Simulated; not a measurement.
## Charge state +1 of Bi_Al in AlN (P6_3mc)

Wanted: the geometry of Bi_Al at charge +1 in AlN (P6_3mc), and the states that it brings. We take a cell of 72 host atoms with 1 Al taken out and 1 Bi put in.

Program: an electronic-structure code. Level of theory: plane-wave PAW DFT, r2SCAN; relaxation and single points of a defect supercell at fixed charge in a uniform background. Results are calculated unless marked as measured.

### Step 1. Starting point

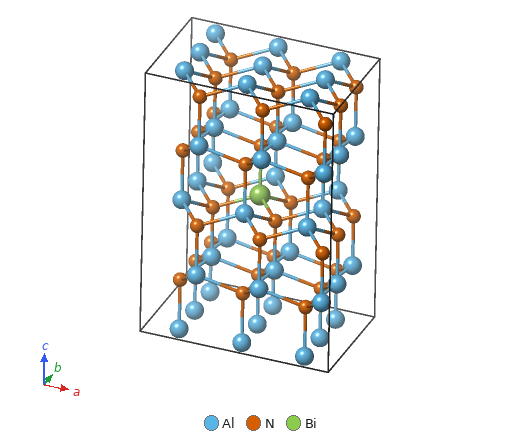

The cell as given, slightly off an axis (aluminium blue, nitrogen orange, bismuth green). Some periodic images of atoms are drawn too.

The cell holds 72 atoms: 35 Al, 36 N and 1 Bi. Cell: a = 9.320 Å, b = 9.320 Å, c = 9.957 Å, α = 90.0°, β = 90.0°, γ = 120.0°. It derives from AlN (space group P6_3mc). Nearest the centre at fractional (0.444, 0.556, 0.500): Bi34 at 0.00 Å, N11 at 1.89 Å, N43 at 1.89 Å, N35 at 1.89 Å, N40 at 1.90 Å, Al9 at 3.07 Å, Al13 at 3.07 Å, Al41 at 3.07 Å. The cell carries charge +1.

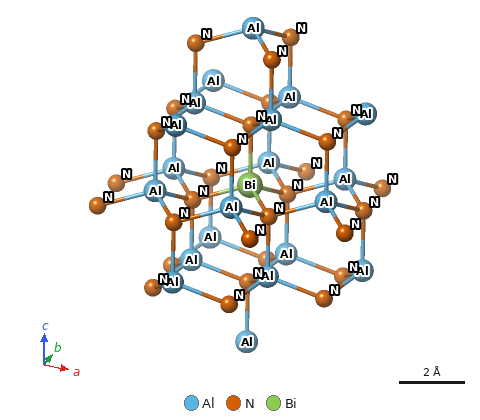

The atoms within 5 Å of the centre.

Structure file:

```xyz
72
Lattice="9.3201 0.0000 0.0000 -4.6600 8.0714 0.0000 0.0000 0.0000 9.9571" Properties=species:S:1:pos:R:3 pbc="T T T"
Al    1.5533    0.8968    2.4853
Al    0.0000    1.7937    4.9746
N     1.5533    0.8968    4.3851
N     0.0000    1.7937    1.8958
Al    1.5533    0.8968    7.4639
Al    0.0000    1.7937    9.9532
N     1.5533    0.8968    9.3637
N     0.0000    1.7937    6.8744
Al    0.0000    3.5873    2.4853
Al   -1.5533    4.4841    4.9746
N     0.0000    3.5873    4.3851
N    -1.5533    4.4841    1.8958
Al    0.0000    3.5873    7.4639
Al   -1.5533    4.4841    9.9532
N     0.0000    3.5873    9.3637
N    -1.5533    4.4841    6.8744
Al   -1.5533    6.2778    2.4853
Al   -3.1067    7.1746    4.9746
N    -1.5533    6.2778    4.3851
N    -3.1067    7.1746    1.8958
Al   -1.5533    6.2778    7.4639
Al   -3.1067    7.1746    9.9532
N    -1.5533    6.2778    9.3637
N    -3.1067    7.1746    6.8744
Al    4.6600    0.8968    2.4853
Al    3.1067    1.7937    4.9746
N     4.6600    0.8968    4.3851
N     3.1067    1.7937    1.8958
Al    4.6600    0.8968    7.4639
Al    3.1067    1.7937    9.9532
N     4.6600    0.8968    9.3637
N     3.1067    1.7937    6.8744
Al    3.1067    3.5873    2.4853
Bi    1.5533    4.4841    4.9746
N     3.1067    3.5873    4.3851
N     1.5533    4.4841    1.8958
Al    3.1067    3.5873    7.4639
Al    1.5533    4.4841    9.9532
N     3.1067    3.5873    9.3637
N     1.5533    4.4841    6.8744
Al    1.5533    6.2778    2.4853
Al    0.0000    7.1746    4.9746
N     1.5533    6.2778    4.3851
N     0.0000    7.1746    1.8958
Al    1.5533    6.2778    7.4639
Al    0.0000    7.1746    9.9532
N     1.5533    6.2778    9.3637
N     0.0000    7.1746    6.8744
Al    7.7667    0.8968    2.4853
Al    6.2134    1.7937    4.9746
N     7.7667    0.8968    4.3851
N     6.2134    1.7937    1.8958
Al    7.7667    0.8968    7.4639
Al    6.2134    1.7937    9.9532
N     7.7667    0.8968    9.3637
N     6.2134    1.7937    6.8744
Al    6.2134    3.5873    2.4853
Al    4.6600    4.4841    4.9746
N     6.2134    3.5873    4.3851
N     4.6600    4.4841    1.8958
Al    6.2134    3.5873    7.4639
Al    4.6600    4.4841    9.9532
N     6.2134    3.5873    9.3637
N     4.6600    4.4841    6.8744
Al    4.6600    6.2778    2.4853
Al    3.1067    7.1746    4.9746
N     4.6600    6.2778    4.3851
N     3.1067    7.1746    1.8958
Al    4.6600    6.2778    7.4639
Al    3.1067    7.1746    9.9532
N     4.6600    6.2778    9.3637
N     3.1067    7.1746    6.8744
```

Screening for the image-charge correction: ε∞ = (4.48, 4.48, 4.71), ε0 = (8.13, 8.13, 9.66), from a response run on this crystal (DFPT, PBEsol) at that run's own cell.

The cell's shortest repeat is 9.3 Å.

The run is spin-polarised, with the moment locked to 1 μB.

### Step 2. Geometry, r2SCAN

Each atom starts 0.05 Å or so off its site in a random direction: a symmetric start keeps its symmetry, and would miss off-centre moves and Jahn–Teller distortions. Forces are taken at one point at (¼, ¼, ¼). The cell holds 1 electron fewer than the neutral one, with a uniform background that keeps it neutral on the whole. The electron count is odd, so at least one spin is unpaired; this run locks the moment at 1 μB.

qp1_M1.relax/input.yaml

```yaml
crystal:
  lattice:
    - [3.10669606, 3.0e-08, 0.0]
    - [-1.55334806, 2.6904777, 0.0]
    - [0.0, 0.0, 4.97856035]
  atoms:
    - { symbol: Al, position: [0.66666667, 0.33333333, 0.49920451] }
    - { symbol: Al, position: [0.33333333, 0.66666667, 0.99920451] }
    - { symbol: "N", position: [0.66666667, 0.33333333, 0.88079549] }
    - { symbol: "N", position: [0.33333333, 0.66666667, 0.38079549] }
  supercell: [3, 3, 2]
  defects: [{ substitution: { at: 33, symbol: Bi } }]
total_charge: 1
basis:
  ecutwfc: 500
  xc_grid: 2
hamiltonian:
  xc: r2scan
kpoints:
  mp_grid: { grid: [1, 1, 1], shift: [0.25, 0.25, 0.25] }
magnetization:
  spin_polarized: true
  initial_magnetization: 1
  spin_locking: { lock_magnetization: hard }
scf:
  occupations: { method: fixed }
  max_iter: 100
output:
  forces: true
  charged_corrections: { epsilon: [4.48, 4.48, 4.71], static_epsilon: [8.13, 8.13, 9.66] }
relax:
  f_tol: 0.02
  max_steps: 80
  random_displacement: { amplitude: 0.05, seed: 2000 }
checkpoint:
  write: "../qp1_M1.relax.run"
  compress: false
  write_wavefunctions: true
  write_every: 100000
```

Command:

```
$ dft run input.yaml --threads 4 --pin off --max-ram 7536MiB --backend cpu --events-out ev --progress --plain --runs-dir out
```

Numbers of over 12 decimals in the logs are rounded to 6 here.

Log:

```text
[... repeated set-up lines and file paths are left out, and long positions are rounded to six places ...]
Warning: This run holds its total moment fixed (magnetization.spin_locking.lock_magnetization: hard) and mixes its density by anderson or broyden (scf.mixing.algorithm, typed or taken by auto). [...]
Engine: dft, aarch64-unknown-linux-gnu
Pseudopotentials: kind: paw
Pseudopotential: Al, paw, valence charge 3, recommended cutoff 500 eV (meta_gga), Al.paw
Pseudopotential: N, paw, valence charge 5, recommended cutoff 500 eV (meta_gga), N.paw
Pseudopotential: Bi, paw, valence charge 15, recommended cutoff 500 eV (meta_gga), Bi.paw
Functional definition: r2SCAN
  parameter k0 = 0.174
  parameter k1 = 0.065
  parameter a1 = 4.9479
  exchange = r2scan_x(k0 = k0, k1 = k1, a1 = a1)
  correlation = r2scan_c
Crystal: 72 atoms, lattice volume = 749.039 Å³
Basis set: ecut = 500 eV, 18913 PW (Γ), exchange–correlation on 144×144×150 points (8 copies of the dense FFT grid, shifted against one another)
Bands: 222, of which v1, the nominal top of the filled ones, is band 150 counted from 1 (149 counted from 0)
Symmetry: 1 space group operations
k-points: 1
Non-local potential: Al, projectors of the file, l = 0: 2, l = 1: 2, l = 2: 1
Non-local potential: N, projectors of the file, l = 0: 2, l = 1: 2, l = 2: 1
Non-local potential: Bi, projectors of the file, l = 0: 2, l = 1: 2, l = 2: 2, l = 3: 2
PAW form: soft (Blöchl's): semilocal exchange-correlation on the pseudo side does not see the compensation charge
PAW frozen core: Al, regenerated for the run's functional (the file was generated under x = pbe(κ = 0.804, μ = 0.219515), c = pbe(β = 0.066725))
PAW frozen core: N, regenerated for the run's functional (the file was generated under x = pbe(κ = 0.804, μ = 0.219515), c = pbe(β = 0.066725))
PAW frozen core: Bi, regenerated for the run's functional (the file was generated under x = pbe(κ = 0.804, μ = 0.219515), c = pbe(β = 0.066725))
PAW one-centre angular grid: Al, 302 points (default); XC on 160 Gauss nodes
PAW one-centre angular grid: N, 302 points (default); XC on 160 Gauss nodes
PAW one-centre angular grid: Bi, 590 points (default); XC on 160 Gauss nodes
Initial density: superposition of atomic densities (chi_scale 0.1, normalization cell, long waves kept (reshape's long-wave potential 0.04 eV rms))
Starting moments: Σ|m| = 1 μB on 72 of 72 sites
Initial wavefunctions: pseudopotential atomic-orbital guess
Functional: x = r2scan, c = r2scan; τ floored in thin density (d = 2e-4 eV/Å³)
SCF iter   1: F=—  HF=-45333.357674 eV  |F-HF|=—  |Δ(HF+E_count)|=         —  Δρ=7.01e-2 (↑7.01e-2 ↓6.99e-2)  dr2=1.81e2  dr2_τ=5.40e0  dr2_m=9.82e-2  M=1.000 μB ∫|m|=1.008 μB  β_m=1.20  ethr=3.10e-3  ⟨swp⟩=5.0  Hψ=1512  notcnv=0  defer=134
preconditioner: auto → Resta (q_TF=auto, 2.341 Å⁻¹)  ε∞=3.3  [insulator: Δε(μ)=1.307 eV  Ē_g=15.329 eV  n_scr=162 (ndim 8)  ℏωp=23.1 eV  f_vac=0.000  ε∞_Penn≈3.3]
spin=Collinear: Resta preconditioning applied to the charge; magnetization (m = ρ↑ − ρ↓) channel mixes plain (no charge-response kernel on spin).
SCF iter   2: F=—  HF=-45296.859797 eV  |F-HF|=—  |Δ(HF+E_count)|=    3.65e1  Δρ=3.59e-2 (↑3.59e-2 ↓3.56e-2)  dr2=4.82e1  dr2_τ=4.55e-1  dr2_m=3.31e-3  M=1.000 μB ∫|m|=1.117 μB  β_m=1.20  ethr=3.10e-3  ⟨swp⟩=3.0  Hψ=764  notcnv=0  defer=139  κ⁻¹=1.0e0(r=1)
SCF iter   3: F=—  HF=-45291.623143 eV  |F-HF|=—  |Δ(HF+E_count)|=    5.24e0  Δρ=1.77e-2 (↑1.77e-2 ↓1.77e-2)  dr2=5.95e0  dr2_τ=6.39e-2  dr2_m=1.24e-3  M=1.000 μB ∫|m|=1.164 μB  β_m=1.20  ethr=3.10e-3  ⟨swp⟩=3.0  Hψ=767  notcnv=0  defer=139  κ⁻¹=6.3e-2(r=2)
SCF iter   4: F=—  HF=-45292.287060 eV  |F-HF|=—  |Δ(HF+E_count)|=   6.64e-1  Δρ=1.19e-2 (↑1.19e-2 ↓1.19e-2)  dr2=2.16e0  dr2_τ=3.25e-2  dr2_m=2.11e-4  M=1.000 μB ∫|m|=1.148 μB  β_m=1.20  ethr=1.99e-3  ⟨swp⟩=2.0  Hψ=464  notcnv=0  defer=141  κ⁻¹=5.5e-3(r=3)
SCF iter   5: F=—  HF=-45292.478968 eV  |F-HF|=—  |Δ(HF+E_count)|=   1.92e-1  Δρ=1.48e-3 (↑1.31e-3 ↓1.48e-3)  dr2=3.07e-2  dr2_τ=9.65e-4  dr2_m=6.32e-4  M=1.000 μB ∫|m|=1.131 μB  β_m=1.20  ethr=7.21e-4  ⟨swp⟩=2.0  Hψ=316  notcnv=0  defer=141  κ⁻¹=6.6e-5(r=4)
SCF iter   6: F=—  HF=-45292.481538 eV  |F-HF|=—  |Δ(HF+E_count)|=   2.57e-3  Δρ=8.77e-4 (↑8.77e-4 ↓8.30e-4)  dr2=1.11e-2  dr2_τ=1.85e-4  dr2_m=1.14e-4  M=1.000 μB ∫|m|=1.141 μB  β_m=1.20  ethr=1.03e-5  ⟨swp⟩=3.0  Hψ=612  notcnv=0  defer=141  κ⁻¹=5.2e-5(r=5)
SCF iter   7: F=—  HF=-45292.482924 eV  |F-HF|=—  |Δ(HF+E_count)|=   1.39e-3  Δρ=3.32e-4 (↑3.00e-4 ↓3.32e-4)  dr2=1.75e-3  dr2_τ=2.80e-5  dr2_m=5.10e-5  M=1.000 μB ∫|m|=1.145 μB  β_m=1.20  ethr=3.72e-6  ⟨swp⟩=3.0  Hψ=608  notcnv=0  defer=141  κ⁻¹=7.9e-6(r=6)
SCF iter   8: F=—  HF=-45292.482747 eV  |F-HF|=—  |Δ(HF+E_count)|=   1.77e-4  Δρ=9.91e-5 (↑9.26e-5 ↓9.91e-5)  dr2=2.71e-4  dr2_τ=3.41e-6  dr2_m=1.15e-6  M=1.000 μB ∫|m|=1.140 μB  β_m=1.20  ethr=5.86e-7  ⟨swp⟩=2.0  Hψ=737  notcnv=0  defer=141  κ⁻¹=1.9e-6(r=7)
SCF iter   9: F=—  HF=-45292.482752 eV  |F-HF|=—  |Δ(HF+E_count)|=   5.76e-6  Δρ=4.81e-5 (↑4.81e-5 ↓4.67e-5)  dr2=6.32e-5  dr2_τ=1.05e-6  dr2_m=4.93e-7  M=1.000 μB ∫|m|=1.139 μB  β_m=1.20  ethr=9.06e-8  ⟨swp⟩=2.5  Hψ=609  notcnv=0  defer=141  κ⁻¹=2.8e-7(r=8)
SCF iter  10: F=—  HF=-45292.482734 eV  |F-HF|=—  |Δ(HF+E_count)|=   1.82e-5  Δρ=2.10e-5 (↑2.10e-5 ↓2.07e-5)  dr2=8.04e-6  dr2_τ=1.97e-7  dr2_m=2.00e-7  M=1.000 μB ∫|m|=1.140 μB  β_m=1.20  ethr=3.34e-9  ⟨swp⟩=2.5  Hψ=1327  notcnv=0  κ⁻¹=2.5e-7(r=8)
SCF iter  11: F=-45292.482733 eV  HF=-45292.482733 eV  |F-HF|=7.23e-8  |Δ(HF+E_count)|=   1.54e-6  Δρ=9.74e-6 (↑9.29e-6 ↓9.74e-6)  dr2=1.35e-6  dr2_τ=4.03e-8  dr2_m=2.35e-8  M=1.000 μB ∫|m|=1.139 μB  ethr=2.69e-9  ⟨swp⟩=3.5  Hψ=1039  notcnv=0
SCF 1 converged in 11 iterations: F = -45292.482733 eV  dr2 = 1.35e-6
  greatest PAW one-centre occupation: 0.990 electrons in one spin orbital (limit 2), on the Bi atom at site 33 (counted from 0), in its partial waves of l = 2
relax step   1: F+E_penalty+E_count = -45292.48273252 eV  Δ(F+E_penalty+E_count) = +0.000e0 eV  max|allowed force component| = 8.579e0 eV/Å  Δτ_max = 0.0000 Å  (11 SCF iters, dr2 threshold 1.00e-5 eV, accepted)
[... the SCF cycles and remarks between the steps are left out from here to the last step ...]
relax step   2: F+E_penalty+E_count = -45297.74288520 eV  Δ(F+E_penalty+E_count) = -5.260e0 eV  max|allowed force component| = 2.075e0 eV/Å  Δτ_max = 0.1915 Å  (8 SCF iters, dr2 threshold 1.00e-4 eV, accepted)
[...]
SCF iter   2: F=—  HF=-45298.866441 eV  |F-HF|=—  |Δ(HF+E_count)|=   7.14e-5  Δρ=1.10e-4 (↑1.10e-4 ↓1.09e-4)  dr2=4.20e-4  dr2_τ=1.01e-6  dr2_m=1.96e-7  M=1.000 μB ∫|m|=1.254 μB  β_m=1.20  ethr=2.51e-7  ⟨swp⟩=2.5  Hψ=751  notcnv=0  defer=138  κ⁻¹=1.0e0(r=1)
SCF iter   3: F=—  HF=-45298.866335 eV  |F-HF|=—  |Δ(HF+E_count)|=   1.06e-4  Δρ=5.25e-5 (↑5.21e-5 ↓5.25e-5)  dr2=8.88e-5  dr2_τ=4.81e-7  dr2_m=2.01e-7  M=1.000 μB ∫|m|=1.254 μB  β_m=1.20  ethr=1.41e-7  ⟨swp⟩=2.5  Hψ=573  notcnv=0  defer=133  κ⁻¹=1.4e-1(r=2)
SCF iter   4: F=—  HF=-45298.865717 eV  |F-HF|=—  |Δ(HF+E_count)|=   6.18e-4  Δρ=2.14e-5 (↑2.05e-5 ↓2.14e-5)  dr2=6.07e-6  dr2_τ=7.15e-8  dr2_m=6.50e-8  M=1.000 μB ∫|m|=1.254 μB  β_m=1.20  ethr=2.97e-8  ⟨swp⟩=2.0  Hψ=569  notcnv=0  defer=133  κ⁻¹=2.3e-3(r=3)
SCF iter   5: F=—  HF=-45298.865718 eV  |F-HF|=—  |Δ(HF+E_count)|=   1.20e-6  Δρ=1.18e-5 (↑1.18e-5 ↓1.17e-5)  dr2=1.90e-6  dr2_τ=2.19e-8  dr2_m=2.33e-8  M=1.000 μB ∫|m|=1.254 μB  β_m=1.20  ethr=2.03e-9  ⟨swp⟩=2.0  Hψ=313  notcnv=0  defer=133  κ⁻¹=1.1e-3(r=4)
SCF iter   6: F=—  HF=-45298.865719 eV  |F-HF|=—  |Δ(HF+E_count)|=   5.02e-7  Δρ=3.08e-6 (↑3.00e-6 ↓3.08e-6)  dr2=1.44e-7  dr2_τ=3.29e-9  dr2_m=4.51e-9  M=1.000 μB ∫|m|=1.254 μB  β_m=1.20  ethr=6.35e-10  ⟨swp⟩=3.0  Hψ=606  notcnv=0  defer=133  κ⁻¹=2.1e-4(r=5)
SCF iter   7: F=-45298.865719 eV  HF=-45298.865719 eV  |F-HF|=2.43e-8  |Δ(HF+E_count)|=   8.73e-8  Δρ=1.15e-6 (↑1.14e-6 ↓1.15e-6)  dr2=1.68e-8  dr2_τ=3.97e-10  dr2_m=1.65e-10  M=1.000 μB ∫|m|=1.254 μB  ethr=3.34e-11  ⟨swp⟩=4.0  Hψ=1160  notcnv=0
SCF 7 converged in 7 iterations: F = -45298.865719 eV  dr2 = 1.68e-8
relax step   7: F+E_penalty+E_count = -45298.86571864 eV  Δ(F+E_penalty+E_count) = -7.367e-4 eV  max|allowed force component| = 4.274e-3 eV/Å  Δτ_max = 0.0039 Å  (7 SCF iters, accepted)
NSCF: frozen V_eff on 1 k-points
the band table was solved once a step of the walk had ended and its energy, with any forces and stress, was formed, with the checks that follow a solve (2469 applications of the Hamiltonian). They found nothing against the state; [...]
iter 1 solved again at ethr=5.64e-12 eV; its pass at ethr=3.10e-3 eV (dr2=1.69e-8 eV) is discarded
SCF iter   1: F=—  HF=-45298.865719 eV  |F-HF|=—  |Δ(HF+E_count)|=         —  Δρ=1.15e-6 (↑1.14e-6 ↓1.15e-6)  dr2=1.68e-8  dr2_τ=3.97e-10  dr2_m=1.65e-10  M=1.000 μB ∫|m|=1.254 μB  β_m=1.20  ethr=5.64e-12  ⟨swp⟩=1.5  Hψ=1239  notcnv=0
SCF iter   2: F=-45298.865719 eV  HF=-45298.865719 eV  |F-HF|=1.45e-8  |Δ(HF+E_count)|=   1.26e-8  Δρ=8.48e-7 (↑8.44e-7 ↓8.48e-7)  dr2=9.20e-9  dr2_τ=1.98e-10  dr2_m=7.56e-12  M=1.000 μB ∫|m|=1.254 μB  ethr=5.63e-12  ⟨swp⟩=2.5  Hψ=752  notcnv=0
SCF 8 converged in 2 iterations: F = -45298.865719 eV  dr2 = 9.20e-9
NSCF: frozen V_eff on 1 k-points
the band table was solved once a step of the walk had ended and its energy, with any forces and stress, was formed, with the checks that follow a solve (1599 applications of the Hamiltonian). They found nothing against the state; [...]
SCF converged after 2 iterations
Stability not checked: this state was not tested for a lower state beside it, because the mixer in use, unlike msr1, does not test its closes by its own steps (another_mixer; see scf.mixing.algorithm and scf.lower_state_search)
Magnetization: 1.0000 μB (150.0000 up, 149.0000 down)
Absolute magnetization: 1.2521 μB (∫|ρ↑−ρ↓|, with the PAW one-centre terms)
Spin contamination: 0.0082 ħ² per cell (⟨S²⟩ above its minimum at these occupations)
Per-site moments (μB) at R_I (Å): [(6.533791129737441e-5, 0.774452), (-0.000562796, 0.763449), (-0.00100191, 0.775914), [... 69 left out ...]
Free energy (F): -45298.865719 eV
Harris-Foulkes:  -45298.865719 eV  (|F-HF|=1.45e-8)
Internal energy: -45298.865719 eV  (E = F + TS)
E sigma→0 (E₀):  -45298.865719 eV
Fermi energy:    9.195756 (↑ 9.195756, ↓ 7.071532) eV
--- Per-component energies (eV) ---
  E_band       = 357.430213
  E_kinetic    = 6059.681274
  E_local      = -9837.211108  (includes V_loc(G=0)·N_el)
  E_nonlocal   = 2514.718244
  E_hartree    = 3466.379555
  E_xc         = -3659.117563
  E_vxc        = -4409.318219  (∫ρ·V_xc dr)
  E_paw        = -31906.720971  (= ΣΔE_a)
  E_vpaw       = -1142.230384  (= ΣTr[D̂ρ^β])
  E_aug_tail   = 0.000375  (compensation charges beyond the density's cutoff)
  E_vtau       = 239.030888  (kinetic-family band-sum trace: ∫τ·v_τ [+ j·A + Jᵃ·Aᵃ] dr)
  E_ewald      = -11934.302966
  E_core_change = -2.292560  (= ΣΔE_core)
  E_smearing   = -0.000000  (= −TS)
  E_closure    = 0.000000  (closes the sum)
  E_deformation_potential = 17.595405  (in the stress; not in F)
  Σ components = -45298.865719   (vs F -45298.865719, Δ=0.00e0)
--- Forces (eV/Å), atoms counted from 1 ---
  atom   1  Al     0.00079071    -0.00039790     0.00071041
  atom   2  Al     0.00044775    -0.00120135     0.00043457
  [... 6 atoms left out ...]
  atom   9  Al    -0.00042255    -0.00037476     0.00278148
  [... 1 atom left out ...]
  atom  11  N     -0.00407928    -0.00127269    -0.00313462
  [... 1 atom left out ...]
  atom  13  Al    -0.00181435    -0.00254284     0.00392506
  [... 19 atoms left out ...]
  atom  33  Al     0.00102479    -0.00007989     0.00126639
  atom  34  Bi     0.00369778     0.00222847    -0.00363498
  atom  35  N     -0.00039520     0.00371352     0.00279122
  [... 4 atoms left out ...]
  atom  40  N      0.00130240     0.00158864     0.00149406
  atom  41  Al     0.00020083     0.00134063     0.00098635
  [... 1 atom left out ...]
  atom  43  N      0.00231937    -0.00278657     0.00394128
  [... 1 atom left out ...]
  atom  45  Al     0.00065125     0.00049240     0.00071671
  [... 27 atoms left out ...]
  max |Σ_I F_I| component: 4.55e-2 eV/Å
--- Charged-cell corrections in eV (Makov–Payne, q = +1.000 e, ε = [8.130, 8.130, 9.660]) ---
  F (periodic)     = -45298.865719  (uncorrected; the corrections below are reported, never added to it)
  E_corr1          = +0.263119  (monopole, q²α_M/2ε̄L, of the cell on which ε is isotropic)
  F Makov-Payne    = -45298.602600  (F + E_corr1; no measured alignment; for a localised charge, not one spread in a band: unchecked)
  no potential alignment in this run, which stands beside a crystal: run the host's input off dft write-host-input, and read the two finished runs by dft place-levels (neither reads a slab, a wire or a sheet, whose cell leaves a vacuum)
--- Band table (eV) ---
  k-point 0 ↑: bands = ["-15.3863", "-15.3809", "-15.3446", "-15.2306", [... 214 left out ...] "18.2559", "18.3467", "18.4073", "18.4972"]
  k-point 0 ↓: bands = ["-15.2960", "-15.2892", "-15.2642", "-15.1290", [... 214 left out ...] "18.2696", "18.3577", "18.4358", "18.5479"]
--- Relaxed structure (7 steps of the walk, 7 accepted, 0 SCFs on fresh bases) ---
  F+E_penalty+E_count = -45298.86571864 eV   max|allowed force component| = 4.274e-3 eV/Å
  atoms:
    - { symbol: Al, position: [0.221726, 0.110232, 0.249107] }
    - { symbol: Al, position: [0.104726, 0.215138, 0.500432] }
    [... 6 atoms left out ...]
    - { symbol: Al, position: [0.215893, 0.441086, 0.239659] }
    [... 1 atom left out ...]
    - { symbol: N, position: [0.191489, 0.428704, 0.429074] }
    [... 1 atom left out ...]
    - { symbol: Al, position: [0.214995, 0.440649, 0.760095] }
    [... 19 atoms left out ...]
    - { symbol: Al, position: [0.558217, 0.441458, 0.239970] }
    - { symbol: Bi, position: [0.443573, 0.556226, 0.501464] }
    - { symbol: N, position: [0.569149, 0.430503, 0.429519] }
    [... 4 atoms left out ...]
    - { symbol: N, position: [0.444387, 0.555207, 0.723586] }
    - { symbol: Al, position: [0.558627, 0.783842, 0.239614] }
    [... 1 atom left out ...]
    - { symbol: N, position: [0.571027, 0.808349, 0.428966] }
    [... 1 atom left out ...]
    - { symbol: Al, position: [0.558997, 0.784655, 0.760119] }
    [... 27 atoms left out ...]
```

It took 3.7 min on 4 threads of Arm Neoverse V1, shared host; peak memory 2.8 GiB.

[end of part 1 of 3]

[Logs are printed without paths, hosts, clocks, repeated set-up lines and the standing remarks that a program may print on its own settings, such as how far it seeks lower states.]

[Hosts, paths, dates, database ids (printed as entryN), source tags and the programs' standing remarks are cut or masked in the printed files.]

[A defect's name tells the site on which it was built; relaxed atoms can leave that site.]

[For some hosts the program warned that the k-mesh of the response run may be too coarse for force constants and the static dielectric constant; such warnings are not shown here.]
